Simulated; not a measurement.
# Valence spectra of GeSe monolayer stretched by 3 % from ultraviolet to X-rays

GeSe monolayer stretched by 3 %; a = 3.935 Å and b = 4.511 Å in the plane. Computed with PBEsol (a plane-wave cutoff of 420 eV and 8 × 6 × 1 k-points). Each shell's density of states is weighted with its atomic cross section and broadened (Gaussian of 0.6 eV, Lorentzian of 0.1 eV growing by 0.08 eV per eV of depth). Atoms further below the surface count less.

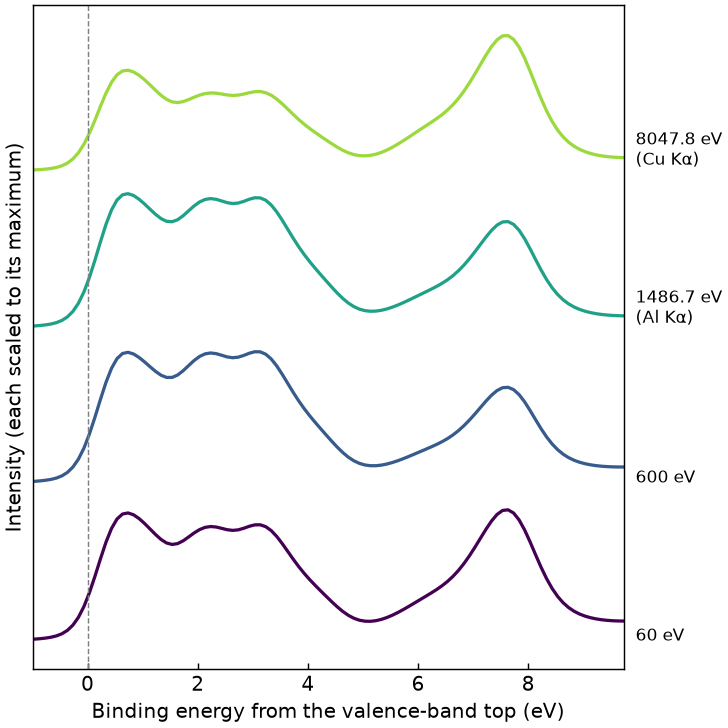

Shares of the plotted intensity:

| photon energy | Se 4p (%) | Ge 4s (%) | Se 4s (%) | Ge 4p (%) |
| --- | --- | --- | --- | --- |
| 60 eV | 44 | 29 | 7 | 9 |
| 600 eV | 54 | 19 | 5 | 12 |
| 1486.7 eV (Al Kα) | 55 | 23 | 6 | 12 |
| 8047.8 eV (Cu Kα) | 38 | 42 | 12 | 7 |

Ge 4s gives 29 % of the plotted intensity at 60 eV and 42 % at 8047.8 eV. Other strong lines lie outside the plot: Se 4s at 12.6 eV and Ge 3d at 24.2 eV (with 60, 600 and 1486.7 eV photons). Measured levels of such inner shells lie deeper. With the lifetime broadening chosen here, their tails reach into the plot and count in the shares.

Measured spectra hold satellites and a background too, and their peaks are shifted by self-energy effects.

The run (SCF, states at listed k-points and DOS, PBEsol, GeSe, 4 atoms, k-mesh 8×6×1, cutoff 420 eV) took 25 s on 4 threads of Intel Xeon at 2.50GHz (Skylake/Cascade Lake), shared host.
